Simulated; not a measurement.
# LiVO₂: which moments are parallel?

LiVO₂, trigonal, space group R3̄m (No. 166). Collinear spins, PBEsol+U. Red arrows stand for moments up, blue ones for moments down; the arrows' direction in space is only a way to draw them. Other atoms are drawn small. Thin lines mark a cell that repeats in the calculation.

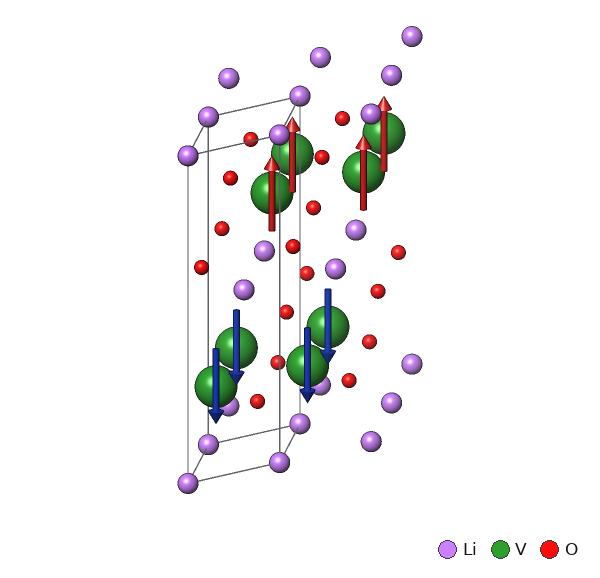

The V atoms carry 1.50 μB each, as the program attributes them to the atoms. Counted once each, as many moments point up as down, so the order is antiferromagnetic; the picture shows some atoms more than once. Seen from any one V atom, all six V at 2.84 Å are parallel; all six V at 4.91 Å are parallel; all six V at 5.19 Å are antiparallel. One run doesn't tell whether another order has a lower energy.

The run (SCF, PBEsol+U, spin-polarised, LiVO2, 8 atoms, k-mesh 6×12×12, cutoff 420 eV) took 33 s on 4 threads of Arm Neoverse V1, shared host.
